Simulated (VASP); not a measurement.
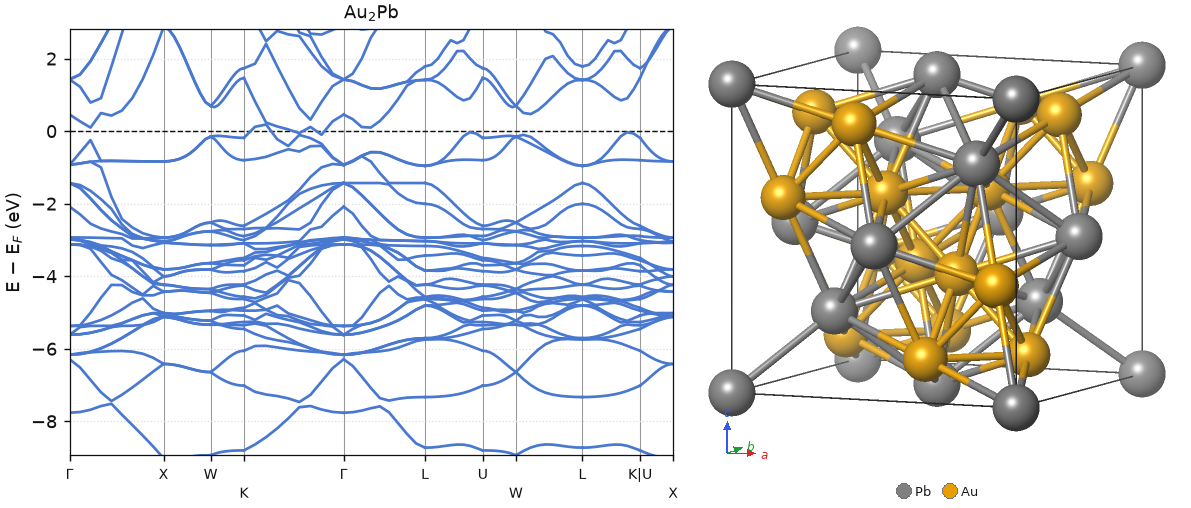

Band structure, beside the structure. Energies are counted from the Fermi level.

Structure: Au₂Pb, space group Fd-3m, 6 atoms in the primitive cell; cubic a = 7.927 Å.

Computed with VASP 6.6.1: PBE, VASP PAW PBE potentials, release 64 (Pb_d_GW, Au_GW), no spin polarisation, no spin-orbit coupling, 6×6×6 k mesh, 550 eV cutoff, Fermi-Dirac smearing of 0.05 eV.

Metal, semiconductor or insulator?

A metal: bands cross the Fermi level along this path.

Spin-orbit coupling is left out, which matters for Pb and Au. Bands are joined in order of energy, so crossings between the computed points show as kinks or gaps.

Cost: the PBE band structure behind this (6 atoms in its input) took 14 min on one MPI rank of Intel Xeon Platinum 8259CL (Skylake/Cascade Lake). The command was `mpirun -np 1 vasp_std > vasp.out`. The host was shared, so the time is rough.
